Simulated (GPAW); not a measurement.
**A GW run on BaO2 (I4/mmm) in GPAW, with inputs changed**

What do changed inputs do to GW on BaO2 (I4/mmm)?

Main program and level: GPAW 26.7.0; LDA and many-body steps on it, plane waves.

## (1) Set-up

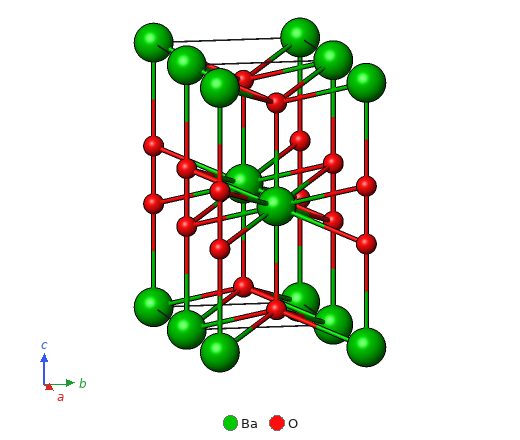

The cell as given, slightly off an axis (barium green, oxygen red). 2×1×1 cells are drawn. This picture shows the conventional cell, with its axes. Some periodic images of atoms are drawn too.

Structure file:

```xyz
3
Lattice="-1.9008 1.9008 3.3893 1.9008 -1.9008 3.3893 1.9008 1.9008 -3.3893" Properties=species:S:1:pos:R:3 pbc="T T T"
Ba    0.0000    0.0000    0.0000
O     0.0000    0.0000    2.6484
O     0.0000    0.0000    4.1302
```

The cell and positions come from the Crystallography Open Database and are kept as given unless a step says otherwise. Spin-orbit coupling is left out unless a step names it.

## (2) Base

This step: GPAW 26.7.0; G0W0 on LDA, plane waves, PAW.

Now the one-shot GW correction: screening in the RPA, then the self-energy of the levels asked for.

Contents of run.py:

```python
import json
import numpy as np
from gpaw.mpi import world
from gpaw.response.g0w0 import G0W0

gw = G0W0('full.gpw',
    filename='gw',
    kpts=[0, 12],
    bands=(9, 13),
    ecut=100,
    nbands=111,
    integrate_gamma='WS',
    mpa={'npoles': 4, 'wrange': [0, 40], 'varpi': 20.0, 'eta0': 0.01, 'eta_rest': 1.0, 'alpha': 1})
gw.calculate()
res = {mode: {k: v for k, v in r.items() if k != 'sigma_eskwn'}
       for mode, r in gw.all_results.items()}

if world.rank == 0:
    with open('result.json', 'w') as f:
        json.dump(res, f, default=lambda x: x.tolist())
```

Started as:

```console
> mpirun -n 4 gpaw python run.py
```

Numbers of over 12 decimals in the logs are rounded to 6 here.

The program printed:

```text
Using integrator: PointIntegrator
FrequencyGridDescriptor(from 0.000+0.010j to 40.000+20.000j eV, 8 points)
Nonperiodic BCs:  [False False False]
Using integrator: PointIntegrator
FrequencyGridDescriptor(from 0.000+0.010j to 40.000+20.000j eV, 8 points)
Nonperiodic BCs:  [False False False]
  ___  _ _ _
 |   || | | |
 | | || | | |
 |__ ||_____|
 |___|

BZ k-points: Symmetries present (total): 16

  [... matrices ...]
64 k-points: 4 x 4 x 4 Monkhorst-Pack grid + [1/8,1/8,1/8]
13 k-points in the irreducible part of the Brillouin zone
       k-points in crystal coordinates                weights
   0:     0.00000000    0.00000000    0.00000000          1/64
   1:     0.25000000   -0.25000000    0.00000000          4/64
   2:     0.25000000   -0.25000000    0.25000000          4/64
   3:     0.25000000    0.00000000    0.00000000          8/64
   4:     0.25000000    0.25000000   -0.25000000          2/64
   5:     0.25000000    0.25000000    0.25000000          2/64
   6:     0.50000000    0.00000000    0.25000000          8/64
   7:     0.50000000    0.00000000    0.50000000          4/64
   8:     0.50000000    0.25000000    0.25000000         16/64
   9:     0.50000000    0.25000000    0.50000000          8/64
          ...
  12:     0.50000000    0.50000000    0.50000000          1/64

Distributing spins, k-points and bands (1 x 2 x 4) over 4 processes
Number of blocks: 1

Quasi particle states:
k-points (IBZ indices): [0, 12]
Band range: (9, 13)
  [... matrices ...]
Computational parameters:
Plane wave cut-off: 100 eV
Number of bands: 111
Coulomb cutoff: None
Broadening: 0.1 eV

fxc modes: GW
Kernel: RPA
Using multipole approximation:
  Number of poles: 4
  Energy range: Re(E[-1]) = 1.470 Hartree
  Imaginary range: Im(E[-1]) = 0.735 Hartree
  Imaginary shift: Im(E[1]) = 0.037 Hartree
  Imaginary Origin shift: Im(E[0])= 0.000 Hartree
Summing all q:

Calculating screened Coulomb potential
No Coulomb truncation
FrequencyGridDescriptor(from 0.000+0.010j to 40.000+20.000j eV, 8 points)
Removing empty qpoint cache files...

Calculating chi0 body with:
    Ground state adapter containing:
    Number of spins: 1
    Number of kpoints: 64
    Number of irreducible kpoints: 13
    Number of completely occupied states: 11
    Number of partially occupied states: 11
    Occupied states memory: 2.622604 M / cpu

    Linear response parametrization:
    q_c: [0.0, 0.0, 0.0]
    Number of frequency points: 8
    Planewave cutoff: 100.0
    Number of bands: 111
    Number of planewaves: 121
    Broadening (eta): 1e-06
    comm.size: 4
    kncomm.size: 4
    blockcomm.size: 1

    Memory estimate of potentially large arrays:
        chi0_wGG: 1.787231 M / cpu
Integrating chi0 body.

Symmetries of q_c:
    Direct symmetries (Uq -> q): 16
    Indirect symmetries (TUq -> q): 0
In total 16 allowed symmetries.

  [... matrices ...]
13 groups of equivalent kpoints. 79.6875% reduction.

Integral kind: response function
Integrating chi0 head and wings.

Symmetries of q_c:
    Direct symmetries (Uq -> q): 16
    Indirect symmetries (TUq -> q): 0
In total 16 allowed symmetries.

  [... matrices ...]
13 groups of equivalent kpoints. 79.6875% reduction.

Integral kind: response function wings

Calculating chi0 body with:
    Ground state adapter containing:
    Number of spins: 1
    Number of kpoints: 64
    Number of irreducible kpoints: 13
    Number of completely occupied states: 11
    Number of partially occupied states: 11
    Occupied states memory: 2.622604 M / cpu

[... the further q-points ...]

Results:
f:      Occupation numbers
eps:     KS-eigenvalues [eV]
vxc:     KS vxc [eV]
exx:     Exact exchange [eV]
sigma:   Self-energies [eV]
dsigma:  Self-energy derivatives
Z:       Renormalization factors
qp:      QP-energies [eV]

k-point 0 (0): (0.000, 0.000, 0.000)                GW
band       f     eps     vxc     exx   sigma  dsigma       Z      qp
                                                                   GW
   9   1.000   5.705 -18.693 -24.187   4.458  -0.329   0.752   4.925
  10   1.000   5.705 -18.693 -24.187   4.458  -0.329   0.752   4.925
  11   0.000  10.081 -11.282  -5.851  -3.879  -0.181   0.847  11.395
  12   0.000  11.343 -12.223  -6.831  -3.856  -0.184   0.845  12.641

k-point 1 (12): (0.500, 0.500, 0.500)                GW
band       f     eps     vxc     exx   sigma  dsigma       Z      qp
                                                                   GW
   9   1.000   6.915 -21.180 -26.691   4.714  -0.326   0.754   6.314
  10   1.000   6.915 -21.180 -26.691   4.714  -0.326   0.754   6.314
  11   0.000   8.887 -10.454  -5.375  -3.716  -0.174   0.852  10.049
  12   0.000  11.186 -21.207 -13.602  -4.703  -0.326   0.754  13.374
```

Wall time 56 s (4 MPI ranks of Arm Neoverse V1, shared host); peak memory 1.3 GiB; 3.7 min of CPU time.

Numbers from this step:

| Property | Result |
| --- | --- |
| G0W0 gap on the points computed | 3.735 eV |
| least direct G0W0 gap on the computed points | 3.735 eV |
| Z at the valence top | 0.7543 |
| Z at the conduction bottom | 0.8517 |
| starting gap on the mesh | 1.972 eV |
| k of the valence top | 0.5, 0.5, 0.5 |
| k of the conduction bottom | 0.5, 0.5, 0.5 |

The gap on the mesh goes from 1.97 eV to 3.74 eV, a correction of +1.76 eV.

## (3) Number of poles

run.py, as its differences from that of step 2:

```diff
@@ -12,3 +12,3 @@
     integrate_gamma='WS',
-    mpa={'npoles': 4, 'wrange': [0, 40], 'varpi': 20.0, 'eta0': 0.01, 'eta_rest': 1.0, 'alpha': 1})
+    mpa={'npoles': 8, 'wrange': [0, 30], 'varpi': 20.0, 'eta0': 0.01, 'eta_rest': 1.0, 'alpha': 1})
 gw.calculate()
```

Started as:

```console
> mpirun -n 4 gpaw python run.py
```

The program printed:

```text
Using integrator: PointIntegrator
FrequencyGridDescriptor(from 0.000+0.010j to 30.000+20.000j eV, 16 points)
Nonperiodic BCs:  [False False False]
Using integrator: PointIntegrator
FrequencyGridDescriptor(from 0.000+0.010j to 30.000+20.000j eV, 16 points)
Nonperiodic BCs:  [False False False]
  ___  _ _ _
 |   || | | |
 | | || | | |
 |__ ||_____|
 |___|

BZ k-points: Symmetries present (total): 16

  [... matrices ...]
64 k-points: 4 x 4 x 4 Monkhorst-Pack grid + [1/8,1/8,1/8]
13 k-points in the irreducible part of the Brillouin zone
       k-points in crystal coordinates                weights
   0:     0.00000000    0.00000000    0.00000000          1/64
   1:     0.25000000   -0.25000000    0.00000000          4/64
   2:     0.25000000   -0.25000000    0.25000000          4/64
[...]
9:     0.50000000    0.25000000    0.50000000          8/64
          ...
  12:     0.50000000    0.50000000    0.50000000          1/64

Distributing spins, k-points and bands (1 x 2 x 4) over 4 processes
Number of blocks: 1

Quasi particle states:
k-points (IBZ indices): [0, 12]
Band range: (9, 13)
  [... matrices ...]
Computational parameters:
Plane wave cut-off: 100 eV
Number of bands: 111
Coulomb cutoff: None
Broadening: 0.1 eV

fxc modes: GW
Kernel: RPA
Using multipole approximation:
  Number of poles: 8
  Energy range: Re(E[-1]) = 1.102 Hartree
  Imaginary range: Im(E[-1]) = 0.735 Hartree
  Imaginary shift: Im(E[1]) = 0.037 Hartree
  Imaginary Origin shift: Im(E[0])= 0.000 Hartree
Summing all q:

Calculating screened Coulomb potential
No Coulomb truncation
FrequencyGridDescriptor(from 0.000+0.010j to 30.000+20.000j eV, 16 points)
Removing empty qpoint cache files...

Calculating chi0 body with:
    Ground state adapter containing:
    Number of spins: 1
[...]
q_c: [0.0, 0.0, 0.0]
    Number of frequency points: 16
    Planewave cutoff: 100.0
    Number of bands: 111
    Number of planewaves: 121
    Broadening (eta): 1e-06
    comm.size: 4
    kncomm.size: 4
    blockcomm.size: 1

    Memory estimate of potentially large arrays:
        chi0_wGG: 3.574462890625 M / cpu
Integrating chi0 body.

Symmetries of q_c:
    Direct symmetries (Uq -> q): 16
    Indirect symmetries (TUq -> q): 0
In total 16 allowed symmetries.

  [... matrices ...]
13 groups of equivalent kpoints. 79.6875% reduction.

Integral kind: response function
Integrating chi0 head and wings.

Symmetries of q_c:
    Direct symmetries (Uq -> q): 16
    Indirect symmetries (TUq -> q): 0
In total 16 allowed symmetries.

  [... matrices ...]
13 groups of equivalent kpoints. 79.6875% reduction.

Integral kind: response function wings

Calculating chi0 body with:
    Ground state adapter containing:
    Number of spins: 1
    Number of kpoints: 64
    Number of irreducible kpoints: 13
    Number of completely occupied states: 11
    Number of partially occupied states: 11
    Occupied states memory: 2.622604 M / cpu

[... the further q-points ...]

Results:
f:      Occupation numbers
eps:     KS-eigenvalues [eV]
vxc:     KS vxc [eV]
exx:     Exact exchange [eV]
sigma:   Self-energies [eV]
dsigma:  Self-energy derivatives
Z:       Renormalization factors
qp:      QP-energies [eV]

k-point 0 (0): (0.000, 0.000, 0.000)                GW
band       f     eps     vxc     exx   sigma  dsigma       Z      qp
                                                                   GW
   9   1.000   5.705 -18.693 -24.187   4.466  -0.334   0.750   4.934
  10   1.000   5.705 -18.693 -24.187   4.466  -0.334   0.750   4.934
  11   0.000  10.081 -11.282  -5.851  -3.847  -0.187   0.843  11.416
[...]
k-point 1 (12): (0.500, 0.500, 0.500)                GW
band       f     eps     vxc     exx   sigma  dsigma       Z      qp
                                                                   GW
[...]
11   0.000   8.887 -10.454  -5.375  -3.686  -0.179   0.848  10.069
  12   0.000  11.186 -21.207 -13.602  -4.677  -0.327   0.754  13.393
```

It took 76 s on 4 MPI ranks; peak memory 1.3 GiB; 5.1 min of CPU time.

This step gave:

| Property | Result |
| --- | --- |
| G0W0 gap on the points computed | 3.756 eV |
| least direct G0W0 gap on the computed points | 3.756 eV |
| Z at the valence top | 0.7533 |
| Z at the conduction bottom | 0.8481 |
| starting gap on the mesh | 1.972 eV |
| k of the valence top | 0.5, 0.5, 0.5 |
| k of the conduction bottom | 0.5, 0.5, 0.5 |

Against G0W0 in GPAW (4×4×4 mesh, 111 bands, screening to 100 eV, multipole), the gap moves by +0.021 eV.

## (4) The runs together

Times are wall times on 4 MPI ranks of Arm Neoverse V1, shared host, good to a factor of about two.

```tsv
run	mesh	bands	screening cutoff (eV)	DFT gap (eV)	gap on the mesh (eV)	direct (eV)	time
base	4×4×4	111	100	1.972	3.735	3.735	56 s
number of poles	4×4×4	111	100	1.972	3.756	3.756	76 s
```

## (5) Outcome

```
base            : 3.735 eV
number of poles : 3.756 eV
known limits    : not at the basis limit; no spin-orbit coupling
```

In words: Number of poles: +0.021 eV against base. Bands and cutoff are finite, so the gap is not at the basis limit. The miss can reach some tenths of an eV and take either sign; the mesh is an error of its own. These stock PAW sets were not made for GW. In the G0W0 runs levels were corrected at 2 k points alone, so a gap called «on the mesh» is the least over those, and an edge elsewhere would be missed. The many-body steps are scalar-relativistic: spin-orbit coupling is not in them.

[Paths, hosts, dates, memory and timing lines, banners, echoed tables and standing remarks are left out of the program output.]

[Logs are printed without paths, hosts, clocks, repeated set-up lines and the standing remarks that a program may print on its own settings, such as how far it seeks lower states.]

[Runs of the session that timed out or met a known fault of the program may be left out.]

[Hosts, paths, dates, database ids (printed as entryN), source tags and the programs' standing remarks are cut or masked in the printed files.]
